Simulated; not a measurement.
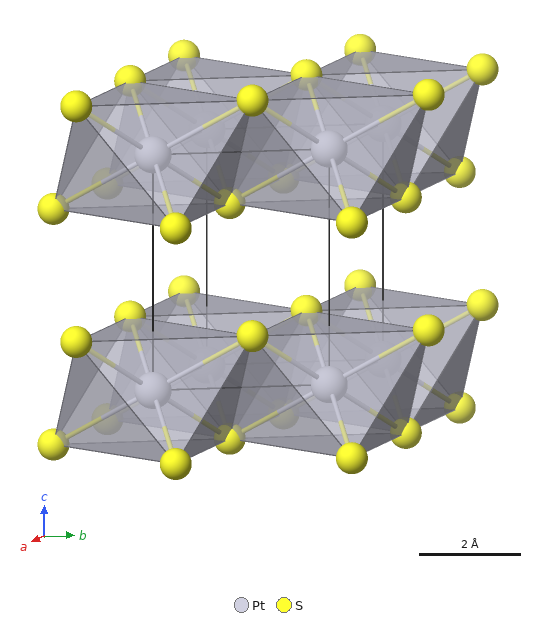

Figure 1. The input geometry (polyhedral view of the cell of the calculation, seen slightly off an axis; polyhedra are completed across the faces of the cell). An atom can appear more than once, as a periodic image.

Phonon calculation of PtS$_{2}$ (part 1 of 2)

System: PtS$_{2}$ (P-3m1, 3 atoms in the cell).
Method: DFT, PBEsol, PAW with the program's default frozen-core files, scalar-relativistic; harmonic phonons by finite displacements, no spin polarisation.

The structure derives from an entry of the Crystallography Open Database. It belongs to a series of runs on one base structure; here: volume scaled by 1.020, PAW files.

### The program's output
```
Warning: phonons: the dynamical matrix that this run interpolates holds no multipole term above the dipole-dipole one, and a site of this crystal is no centre of inversion, so its interpolated transverse optical and acoustic branches and sound speeds can stay off near Gamma, and the density of states and the thermodynamics with them. What a run solves at a wave vector of phonons.qpoints, Gamma apart, where the deck admits one, is free of this, and under fd what a larger phonons.supercell samples
Engine: dft, x86_64-unknown-linux-gnu
Pseudopotentials: kind: paw
Pseudopotential: Pt, paw, valence charge 18, recommended cutoff 420 eV (normal), Pt.paw
Pseudopotential: S, paw, valence charge 6, recommended cutoff 420 eV (normal), S.paw
Functional definition: PBEsol
  exchange = pbesol_x
  correlation = pbesol_c
Crystal: 12 atoms, lattice volume = 212.973 Å³
Basis set: ecut = 420 eV, 4103 PW (Γ), FFT grids on a1, a1+a2, a3, exchange–correlation on 50×90×128 points (8 copies of the dense FFT grid, shifted against one another)
Bands: 74, of which v1, the nominal top of the filled ones, is band 60 counted from 1 (59 counted from 0)
Symmetry: 16 space group operations
k-points: 66 of 200
Non-local potential: Pt, projectors of the file, l = 0: 3, l = 1: 2, l = 2: 2, l = 3: 1
Non-local potential: S, projectors of the file, l = 0: 2, l = 1: 2, l = 2: 2
PAW form: soft (Blöchl's): semilocal exchange-correlation on the pseudo side does not see the compensation charge
PAW frozen core: Pt, regenerated for the run's functional, and the local potential with it (the file was generated under x = pbe(κ = 0.804, μ = 0.2195149727645171), c = pbe(β = 0.06672455060314922))
PAW frozen core: S, regenerated for the run's functional, and the local potential with it (the file was generated under x = pbe(κ = 0.804, μ = 0.2195149727645171), c = pbe(β = 0.06672455060314922))
PAW one-centre angular grid: Pt, 590 points (default); XC on 64 Gauss nodes
PAW one-centre angular grid: S, 110 points (default); XC on 64 Gauss nodes
Initial density: handed on by an earlier stage of this run
Initial wavefunctions: those handed on with the density
Functional: x = pbesol(κ = 0.804, μ = 0.12345679012345678), c = pbesol(β = 0.046)
SCF iter   1: F=—  HF=-56619.521451 eV  |F-HF|=—  |Δ(HF+E_count)|=         —  Δρ=2.81e-8  dr2=1.47e-12  ethr=1.00e-12  ⟨swp⟩=4.5  Hψ=14028  notcnv=0
preconditioner: auto → Kerker (q_TF=auto, 2.480 Å⁻¹)  [metal: Δε(μ)=0.136 eV  Ē_g=9.136 eV  σ=0.100 eV  W_gap=0.31  n_scr=60 (ndim 8)  ℏωp=23.9 eV  f_vac=0.004  D(μ)=0.79/eV (n_scr^D=2)]
SCF iter   2: F=-56619.521451 eV  HF=-56619.521451 eV  |F-HF|=7.28e-12  |Δ(HF+E_count)|=  7.28e-12  Δρ=1.81e-8  dr2=6.27e-13  ethr=1.00e-12  ⟨swp⟩=2.0  Hψ=8063  notcnv=0
SCF 1 converged in 2 iterations: F = -56619.521451 eV  dr2 = 6.27e-13
  greatest PAW one-centre occupation: 1.000 electrons in one spin orbital (limit 2), on the Pt atom at site 9 (counted from 0), in its partial waves of l = 0
Crystal: 3 atoms, lattice volume = 53.243 Å³
Basis set: ecut = 420 eV, 1011 PW (Γ), exchange–correlation on 50×50×64 points (8 copies of the dense FFT grid, shifted against one another)
Bands: 19, of which v1, the nominal top of the filled ones, is band 15 counted from 1 (14 counted from 0)
Symmetry: 12 space group operations
k-points: 94 of 800
Initial density: read from a saved state, or passed on in memory by an earlier SCF of this step, an earlier step, the calling program or the single point that the run made first
Initial wavefunctions: pseudopotential atomic-orbital guess
iter 1 solved again at ethr=9.69e-8 eV; its pass at ethr=3.10e-3 eV (dr2=2.91e-5 eV) is discarded
SCF iter   1: F=—  HF=-14154.880304 eV  |F-HF|=—  |Δ(HF+E_count)|=         —  Δρ=7.78e-7  dr2=2.40e-10  ethr=9.69e-8  ⟨swp⟩=3.1  Hψ=13862  notcnv=0
eigensolver tolerance schedule: the retry pair's looser diagonalisation over-reported the residual by 121111.54 of it (diagonalisation noise at an unbounded share of the residual, at the tolerance the schedule requests for it); recorded, not acted on — ethr = c·dr2/N_el stays at c = 1.0e-1
preconditioner: auto → Kerker (q_TF=auto, 2.480 Å⁻¹)  [metal: Δε(μ)=0.136 eV  Ē_g=9.586 eV  σ=0.100 eV  W_gap=0.31  n_scr=20 (ndim 8)  ℏωp=23.9 eV  f_vac=0.004  D(μ)=0.20/eV (n_scr^D=0)]
SCF iter   2: F=-14154.880363 eV  HF=-14154.880363 eV  |F-HF|=3.46e-11  |Δ(HF+E_count)|=   5.93e-5  Δρ=3.96e-7  dr2=6.74e-11  ethr=1.00e-12  ⟨swp⟩=6.0  Hψ=7480  notcnv=0
SCF 2 converged in 2 iterations: F = -14154.880363 eV  dr2 = 6.74e-11
  greatest PAW one-centre occupation: 1.000 electrons in one spin orbital (limit 2), on the Pt atom at site 0 (counted from 0), in its partial waves of l = 0
k-points: 227 of 800 (irreducible under 2 space group operations, time reversal used)
iter 1 solved again at ethr=6.36e-7 eV; its pass at ethr=3.10e-3 eV (dr2=1.91e-4 eV) is discarded
SCF iter   1: F=—  HF=-14154.877902 eV  |F-HF|=—  |Δ(HF+E_count)|=         —  Δρ=4.59e-4  dr2=1.32e-4  ethr=6.36e-7  ⟨swp⟩=2.9  Hψ=29008  notcnv=0  defer=454
preconditioner: auto → Resta (q_TF=auto, 2.480 Å⁻¹)  ε∞=7.2  [insulator: Δε(μ)=0.129 eV  Ē_g=9.587 eV  n_scr=20 (ndim 8)  ℏωp=23.9 eV  f_vac=0.004  ε∞_Penn≈7.2]
SCF iter   2: F=—  HF=-14154.877878 eV  |F-HF|=—  |Δ(HF+E_count)|=   2.36e-5  Δρ=1.55e-4  dr2=1.00e-5  ethr=4.41e-7  ⟨swp⟩=2.6  Hψ=6268  notcnv=0  defer=441
SCF iter   3: F=—  HF=-14154.877874 eV  |F-HF|=—  |Δ(HF+E_count)|=   4.40e-6  Δρ=8.13e-5  dr2=2.58e-6  ethr=3.34e-8  ⟨swp⟩=2.1  Hψ=6489  notcnv=0  defer=44
SCF iter   4: F=—  HF=-14154.877873 eV  |F-HF|=—  |Δ(HF+E_count)|=   6.79e-7  Δρ=2.30e-5  dr2=2.49e-7  ethr=8.62e-9  ⟨swp⟩=2.0  Hψ=6590  notcnv=0
SCF iter   5: F=—  HF=-14154.877873 eV  |F-HF|=—  |Δ(HF+E_count)|=   4.54e-8  Δρ=3.74e-6  dr2=8.65e-9  ethr=8.32e-10  ⟨swp⟩=2.6  Hψ=6775  notcnv=0
SCF iter   6: F=—  HF=-14154.877873 eV  |F-HF|=—  |Δ(HF+E_count)|=   1.02e-9  Δρ=4.17e-7  dr2=1.32e-10  ethr=2.88e-11  ⟨swp⟩=2.0  Hψ=6682  notcnv=0
SCF iter   7: F=-14154.877873 eV  HF=-14154.877873 eV  |F-HF|=3.64e-12  |Δ(HF+E_count)|=  1.29e-10  Δρ=7.04e-8  dr2=3.68e-12  ethr=1.00e-12  ⟨swp⟩=3.8  Hψ=13634  notcnv=0
SCF 3 converged in 7 iterations: F = -14154.877873 eV  dr2 = 3.68e-12
NSCF: frozen V_eff on 203 k-points
DFPT response loops at Γ: preconditioner auto → Resta (q_TF=auto, 2.480 Å⁻¹)  ε∞=22.1 (no band partly filled); β = 1.00, the filter's whole step (`scf.mixing.beta` (0.50) is not read by the response loops at its default; to damp them type it under 1.00, their step now; it binds the ground state too); Broyden in place of MSR1
k-points: 1037 of 3888 (irreducible under 2 space group operations, time reversal used)
iter 1 solved again at ethr=8.83e-8 eV; its pass at ethr=3.10e-3 eV (dr2=2.65e-5 eV) is discarded
SCF iter   1: F=—  HF=-14154.878110 eV  |F-HF|=—  |Δ(HF+E_count)|=         —  Δρ=1.86e-5  dr2=1.75e-7  ethr=8.83e-8  ⟨swp⟩=3.2  Hψ=140841  notcnv=0  defer=2074
preconditioner: auto → Resta (q_TF=auto, 2.480 Å⁻¹)  ε∞=7.2  [insulator: Δε(μ)=0.160 eV  Ē_g=9.587 eV  n_scr=20 (ndim 8)  ℏωp=23.9 eV  f_vac=0.004  ε∞_Penn≈7.2]
SCF iter   2: F=—  HF=-14154.878110 eV  |F-HF|=—  |Δ(HF+E_count)|=   1.19e-7  Δρ=6.19e-6  dr2=1.57e-8  ethr=5.84e-10  ⟨swp⟩=2.2  Hψ=29754  notcnv=0  defer=2059
SCF iter   3: F=—  HF=-14154.878110 eV  |F-HF|=—  |Δ(HF+E_count)|=   2.55e-9  Δρ=3.46e-6  dr2=4.15e-9  ethr=5.24e-11  ⟨swp⟩=1.8  Hψ=26696  notcnv=0  defer=2059
SCF iter   4: F=—  HF=-14154.878110 eV  |F-HF|=—  |Δ(HF+E_count)|=  7.33e-10  Δρ=9.53e-7  dr2=4.62e-10  ethr=1.38e-11  ⟨swp⟩=1.7  Hψ=27743  notcnv=0  defer=2059
SCF iter   5: F=-14154.878110 eV  HF=-14154.878110 eV  |F-HF|=1.09e-11  |Δ(HF+E_count)|=  2.18e-11  Δρ=1.42e-7  dr2=1.41e-11  ethr=1.00e-12  ⟨swp⟩=5.7  Hψ=68305  notcnv=0
SCF 4 converged in 5 iterations: F = -14154.878110 eV  dr2 = 1.41e-11
NSCF: frozen V_eff on 553 k-points
DFPT response loops at Γ: preconditioner auto → Resta (q_TF=auto, 2.480 Å⁻¹)  ε∞=19.3 (no band partly filled); β = 1.00, the filter's whole step (`scf.mixing.beta` (0.50) is not read by the response loops at its default; to damp them type it under 1.00, their step now; it binds the ground state too); Broyden in place of MSR1
WARN: field response: the 18×18×12 k-mesh looks too coarse for the field response at k = (0.0000, 0.2778, 0.2500), direct gap 0.644 eV: take ε∞, Z* and everything formed from them as unconverged in the mesh. The response there varies over an interband length of 4.44 Å as this mesh's differences read it, which a coarse mesh reads short; the mesh's real-space period, 57.0 Å, is under 14 times that, 62.2 Å: inside a basis, on 18×18×12 points, no mesh in reach settles the response, and the basis was left for a k-mesh; the unit cell's calculation goes to no denser one, since its bounds end there (phonons.dielectric has them); set phonons.dielectric: true under method: fd, whose bounds are wider, or type the tensors of a `dielectric:` run on a denser mesh, in phonons.non_analytic_term
Symmetry: 2 space group operations
k-points: 66 of 200 (time reversal used)
iter 1 solved again at ethr=6.52e-8 eV; its pass at ethr=3.10e-3 eV (dr2=7.82e-5 eV) is discarded
SCF iter   1: F=—  HF=-56619.521355 eV  |F-HF|=—  |Δ(HF+E_count)|=         —  Δρ=2.71e-4  dr2=2.41e-5  ethr=6.52e-8  ⟨swp⟩=2.8  Hψ=19538  notcnv=0  defer=49
SCF iter   2: F=—  HF=-56619.521551 eV  |F-HF|=—  |Δ(HF+E_count)|=   1.96e-4  Δρ=1.44e-4  dr2=7.37e-6  ethr=2.01e-8  ⟨swp⟩=1.0  Hψ=4773  notcnv=0  defer=49
SCF iter   3: F=—  HF=-56619.521384 eV  |F-HF|=—  |Δ(HF+E_count)|=   1.67e-4  Δρ=5.63e-6  dr2=1.21e-7  ethr=6.14e-9  ⟨swp⟩=2.5  Hψ=7999  notcnv=0  defer=49
SCF iter   4: F=—  HF=-56619.521384 eV  |F-HF|=—  |Δ(HF+E_count)|=   1.27e-8  Δρ=2.76e-6  dr2=3.91e-8  ethr=1.01e-10  ⟨swp⟩=1.4  Hψ=5207  notcnv=0  defer=49
SCF iter   5: F=—  HF=-56619.521384 eV  |F-HF|=—  |Δ(HF+E_count)|=   4.92e-9  Δρ=1.24e-6  dr2=6.91e-9  ethr=3.26e-11  ⟨swp⟩=2.0  Hψ=7066  notcnv=0  defer=49
SCF iter   6: F=—  HF=-56619.521384 eV  |F-HF|=—  |Δ(HF+E_count)|=  5.02e-10  Δρ=5.79e-7  dr2=1.37e-9  ethr=5.76e-12  ⟨swp⟩=2.8  Hψ=8374  notcnv=0  defer=49
SCF iter   7: F=—  HF=-56619.521384 eV  |F-HF|=—  |Δ(HF+E_count)|=  6.55e-11  Δρ=2.24e-7  dr2=1.64e-10  ethr=1.14e-12  ⟨swp⟩=2.0  Hψ=6703  notcnv=0  defer=49
SCF iter   8: F=—  HF=-56619.521384 eV  |F-HF|=—  |Δ(HF+E_count)|=  7.28e-12  Δρ=8.50e-8  dr2=2.74e-11  ethr=1.00e-12  ⟨swp⟩=1.0  Hψ=4773  notcnv=0  defer=49
SCF iter   9: F=-56619.521384 eV  HF=-56619.521384 eV  |F-HF|=1.46e-11  |Δ(HF+E_count)|=  4.37e-11  Δρ=2.99e-8  dr2=2.67e-12  ethr=1.00e-12  ⟨swp⟩=5.0  Hψ=19631  notcnv=0
SCF 5 converged in 9 iterations: F = -56619.521384 eV  dr2 = 2.67e-12
Symmetry: 1 space group operations
k-points: 102 of 200 (time reversal used)
iter 1 solved again at ethr=5.94e-8 eV; its pass at ethr=3.10e-3 eV (dr2=7.12e-5 eV) is discarded
SCF iter   1: F=—  HF=-56619.521361 eV  |F-HF|=—  |Δ(HF+E_count)|=         —  Δρ=2.65e-4  dr2=2.48e-5  ethr=5.94e-8  ⟨swp⟩=2.9  Hψ=30831  notcnv=0  defer=77
SCF iter   2: F=—  HF=-56619.521554 eV  |F-HF|=—  |Δ(HF+E_count)|=   1.93e-4  Δρ=1.41e-4  dr2=7.39e-6  ethr=2.06e-8  ⟨swp⟩=1.0  Hψ=7380  notcnv=0  defer=77
SCF iter   3: F=—  HF=-56619.521395 eV  |F-HF|=—  |Δ(HF+E_count)|=   1.59e-4  Δρ=5.79e-6  dr2=2.64e-7  ethr=6.16e-9  ⟨swp⟩=2.6  Hψ=12395  notcnv=0  defer=77
SCF iter   4: F=—  HF=-56619.521395 eV  |F-HF|=—  |Δ(HF+E_count)|=   1.58e-8  Δρ=3.20e-6  dr2=9.97e-8  ethr=2.20e-10  ⟨swp⟩=1.1  Hψ=7669  notcnv=0  defer=77
SCF iter   5: F=—  HF=-56619.521395 eV  |F-HF|=—  |Δ(HF+E_count)|=   1.03e-8  Δρ=1.25e-6  dr2=1.74e-8  ethr=8.31e-11  ⟨swp⟩=2.3  Hψ=11096  notcnv=0  defer=77
SCF iter   6: F=—  HF=-56619.521395 eV  |F-HF|=—  |Δ(HF+E_count)|=  9.60e-10  Δρ=6.11e-7  dr2=3.54e-9  ethr=1.45e-11  ⟨swp⟩=1.0  Hψ=7435  notcnv=0  defer=77
SCF iter   7: F=—  HF=-56619.521395 eV  |F-HF|=—  |Δ(HF+E_count)|=  1.38e-10  Δρ=3.08e-7  dr2=4.51e-10  ethr=2.95e-12  ⟨swp⟩=2.3  Hψ=10928  notcnv=0  defer=77
SCF iter   8: F=—  HF=-56619.521395 eV  |F-HF|=—  |Δ(HF+E_count)|=  2.91e-11  Δρ=1.01e-7  dr2=7.34e-11  ethr=1.00e-12  ⟨swp⟩=1.0  Hψ=7380  notcnv=0  defer=77
SCF iter   9: F=-56619.521395 eV  HF=-56619.521395 eV  |F-HF|=7.28e-12  |Δ(HF+E_count)|=  2.18e-11  Δρ=3.58e-8  dr2=4.50e-12  ethr=1.00e-12  ⟨swp⟩=4.1  Hψ=31948  notcnv=0
SCF 6 converged in 9 iterations: F = -56619.521395 eV  dr2 = 4.50e-12
iter 1 solved again at ethr=8.08e-9 eV; its pass at ethr=3.10e-3 eV (dr2=9.69e-6 eV) is discarded
SCF iter   1: F=—  HF=-56619.521222 eV  |F-HF|=—  |Δ(HF+E_count)|=         —  Δρ=7.98e-5  dr2=9.19e-6  ethr=8.08e-9  ⟨swp⟩=3.0  Hψ=18895  notcnv=0  defer=51
SCF iter   2: F=—  HF=-56619.521417 eV  |F-HF|=—  |Δ(HF+E_count)|=   1.95e-4  Δρ=4.39e-5  dr2=2.26e-6  ethr=7.66e-9  ⟨swp⟩=1.0  Hψ=4773  notcnv=0  defer=51
SCF iter   3: F=—  HF=-56619.521416 eV  |F-HF|=—  |Δ(HF+E_count)|=   3.47e-7  Δρ=1.11e-5  dr2=4.61e-7  ethr=1.88e-9  ⟨swp⟩=2.0  Hψ=8280  notcnv=0  defer=51
SCF iter   4: F=—  HF=-56619.521416 eV  |F-HF|=—  |Δ(HF+E_count)|=   5.13e-8  Δρ=3.11e-6  dr2=5.50e-8  ethr=3.84e-10  ⟨swp⟩=1.1  Hψ=4793  notcnv=0  defer=51
SCF iter   5: F=—  HF=-56619.521416 eV  |F-HF|=—  |Δ(HF+E_count)|=   4.69e-9  Δρ=1.12e-6  dr2=7.85e-9  ethr=4.58e-11  ⟨swp⟩=2.6  Hψ=6834  notcnv=0  defer=51
SCF iter   6: F=—  HF=-56619.521416 eV  |F-HF|=—  |Δ(HF+E_count)|=  6.55e-10  Δρ=4.68e-7  dr2=1.08e-9  ethr=6.54e-12  ⟨swp⟩=2.2  Hψ=6400  notcnv=0  defer=51
SCF iter   7: F=—  HF=-56619.521416 eV  |F-HF|=—  |Δ(HF+E_count)|=  7.28e-12  Δρ=1.84e-7  dr2=1.18e-10  ethr=1.00e-12  ⟨swp⟩=2.4  Hψ=7089  notcnv=0  defer=51
SCF iter   8: F=—  HF=-56619.521416 eV  |F-HF|=—  |Δ(HF+E_count)|=  1.46e-11  Δρ=1.13e-7  dr2=5.61e-11  ethr=1.00e-12  ⟨swp⟩=1.0  Hψ=4773  notcnv=0  defer=51
SCF iter   9: F=-56619.521416 eV  HF=-56619.521416 eV  |F-HF|=1.46e-11  |Δ(HF+E_count)|=  7.28e-12  Δρ=3.59e-8  dr2=4.49e-12  ethr=1.00e-12  ⟨swp⟩=4.0  Hψ=20009  notcnv=0
SCF 7 converged in 9 iterations: F = -56619.521416 eV  dr2 = 4.49e-12
  greatest PAW one-centre occupation: 1.000 electrons in one spin orbital (limit 2), on the Pt atom at site 6 (counted from 0), in its partial waves of l = 0
iter 1 solved again at ethr=1.00e-12 eV; its pass at ethr=3.10e-3 eV (dr2=1.12e-9 eV) is discarded
SCF iter   1: F=—  HF=-56619.521220 eV  |F-HF|=—  |Δ(HF+E_count)|=         —  Δρ=1.11e-6  dr2=1.16e-9  ethr=1.00e-12  ⟨swp⟩=3.0  Hψ=21066  notcnv=0  defer=32
SCF iter   2: F=—  HF=-56619.521416 eV  |F-HF|=—  |Δ(HF+E_count)|=   1.97e-4  Δρ=5.35e-7  dr2=2.36e-10  ethr=1.00e-12  ⟨swp⟩=3.9  Hψ=11794  notcnv=0  defer=32
SCF iter   3: F=—  HF=-56619.521416 eV  |F-HF|=—  |Δ(HF+E_count)|=  2.91e-11  Δρ=3.08e-7  dr2=7.75e-11  ethr=1.00e-12  ⟨swp⟩=1.0  Hψ=4773  notcnv=0  defer=32
SCF iter   4: F=—  HF=-56619.521416 eV  |F-HF|=—  |Δ(HF+E_count)|=  1.46e-11  Δρ=4.73e-8  dr2=7.84e-12  ethr=1.00e-12  ⟨swp⟩=1.0  Hψ=4773  notcnv=0  defer=32
SCF iter   5: F=-56619.521416 eV  HF=-56619.521416 eV  |F-HF|=7.28e-12  |Δ(HF+E_count)|=  7.28e-12  Δρ=1.82e-8  dr2=1.44e-12  ethr=1.00e-12  ⟨swp⟩=5.0  Hψ=17726  notcnv=0
SCF 8 converged in 5 iterations: F = -56619.521416 eV  dr2 = 1.44e-12
iter 1 solved again at ethr=7.56e-9 eV; its pass at ethr=3.10e-3 eV (dr2=9.07e-6 eV) is discarded
```

Run time: the PBEsol phonon run behind this took 5.5 min of wall time on 2 threads of Intel Xeon 6975P-C (Granite Rapids), with a peak memory of 3.4 GiB. Command: `dft run input.yaml --threads 2 --pin off --max-ram 6144MiB --backend cpu --events-out ev --progress --plain --runs-dir out`. The host was shared with other jobs. The program was a development build.
